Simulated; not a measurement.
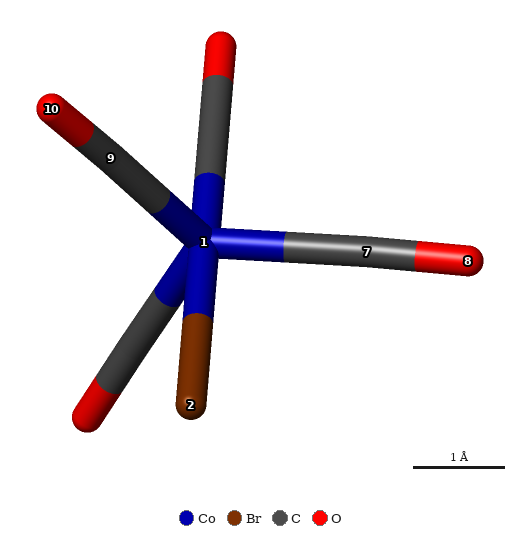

*The input geometry (stick view, seen at a tilt; atoms are numbered from 1 in the order of the input). Sticks mark near contacts.*

Single-point calculation, with input and output: C4BrCoO4

System: C4BrCoO4 (CoBr(CO)4).
Method: RKS wB97M-V/cc-pVDZ.

Some settings of this run were made unusual or wrong on purpose. The geometry comes from this level: PBE0-D4/def2-SVP.

What the program printed:
```
Functional definition: wB97M-V
  name "wB97M-V"
  cite "Mardirossian & Head-Gordon, J. Chem. Phys. 144, 214110 (2016) doi:10.1063/1.4952647"
  cite "Becke, J. Chem. Phys. 107, 8554 (1997) doi:10.1063/1.475007"
  cite "Vydrov & Van Voorhis, J. Chem. Phys. 133, 244103 (2010) doi:10.1063/1.3521275"
  # Of w^i u^j: cxij and so on, Table III.
  parameter omega = 0.3/bohr
  parameter cx = 0.15
  parameter cx01 = 1.007
  parameter cx10 = 0.259
  parameter css00 = 0.443
  parameter css04 = -1.437
  parameter css10 = -4.535
  parameter css20 = -3.390
  parameter css43 = 4.278
  parameter cos00 = 1.000
  parameter cos10 = 1.358
  parameter cos20 = 2.924
  parameter cos21 = -8.812
  parameter cos60 = -1.390
  parameter cos61 = 9.142
  parameter b = 6.0
  parameter c = 0.01
  gx(w, u) = 1 - cx + cx01*u + cx10*w
  gss(w, u) = css00 + css04*u^4 + css10*w + css20*w^2 + css43*w^4*u^3
  gos(w, u) = cos00 + cos10*w + (cos20 + cos21*u)*w^2 + (cos60 + cos61*u)*w^6
  exchange = spin_sum(e_x_unif_sr(omega)*gx(b97_w, b97_u_x)) + cx*exact_x_sr(omega) + exact_x_lr(omega)
  correlation = spin_sum(e_c_pw_mod_same_spin*gss(b97_w, b97_u_same))
      + integral(e_c_pw_mod_opposite_spin*gos(b97_w_opposite, b97_u_opposite)) + vv10(b, c)
these checks for a lower state are left out or cut short: starts
1819 factors; integrals over basis functions are off by at most 1.3e-3 eV
386 factors; integrals over basis functions are off by at most 4.1e-6 eV
mean field evaluation 1: about -119987.6621 eV, gradient 1.1e2 eV
mean field evaluation 2: about -119726.6178 eV, gradient 4.3e2 eV
mean field evaluation 4: about -120002.9794 eV, gradient 2.5e1 eV
mean field evaluation 8: about -120003.7937 eV, gradient 4.7e-1 eV
mean field evaluation 16: about -119951.9759 eV, gradient 6.3e-1 eV
mean field -119951.98014208 eV, -4408.1539638491 hartree, gradient 7.5e-5 eV, S^2 0.000000; 0 other end points of the search recorded, 0 dependent functions left out
reference -119951.98025288 eV, -4408.1539679207 hartree; 59, 59 occupied and 123, 123 virtual orbitals, 1819 factors
Total energy: -119951.98025288 eV, -4408.1539679207 hartree
Checks for a lower state left out: starts
```

The run was set up as follows.

Input file:
```yaml
crystal:
  periodic: [false, false, false]
  atoms:
    - {symbol: Co, position_ang: [-0.000779, 0.000700, 0.092485]}
    - {symbol: Br, position_ang: [-0.003812, -0.002444, 2.493701]}
    - {symbol: C, position_ang: [-0.000112, 0.004911, -1.668016]}
    - {symbol: O, position_ang: [0.000255, 0.007754, -2.804685]}
    - {symbol: C, position_ang: [1.810717, -0.001207, 0.243889]}
    - {symbol: O, position_ang: [2.937124, -0.003717, 0.389119]}
    - {symbol: C, position_ang: [-0.907099, 1.568894, 0.244563]}
    - {symbol: O, position_ang: [-1.470591, 2.544308, 0.389367]}
    - {symbol: C, position_ang: [-0.902972, -1.570614, 0.238808]}
    - {symbol: O, position_ang: [-1.462732, -2.548576, 0.380759]}
basis:
  gaussian: {orbitals: cc-pVDZ, final_grid: {core_spheres: 1, valence_spheres: 1, degree: 5}}
hamiltonian: {xc: {name: wB97M-V}}
scf: {omitted_lower_state_checks: [starts]}
```

Command:
```bash
dft run in.yaml --threads 4 --pin off --events-out ev --progress --plain --max-ram 4787MiB
```

Outcome:

```json
{"quantity": "outcome", "value": "converged"}
{"quantity": "total energy", "value": "−119951.9803 eV"}
{"quantity": "SCF solution under orbital rotations", "value": "stable"}
{"quantity": "hardware", "value": "4 threads of Arm Neoverse V2, 23 GiB of memory available, shared host"}
{"quantity": "wall time", "value": "23 s (CPU time 88 s)"}
{"quantity": "peak memory", "value": "0.91 GiB"}
```

This input holds a deliberate fault: grid. The run converged all the same; its numbers are those of the faulty input and shouldn't be used.
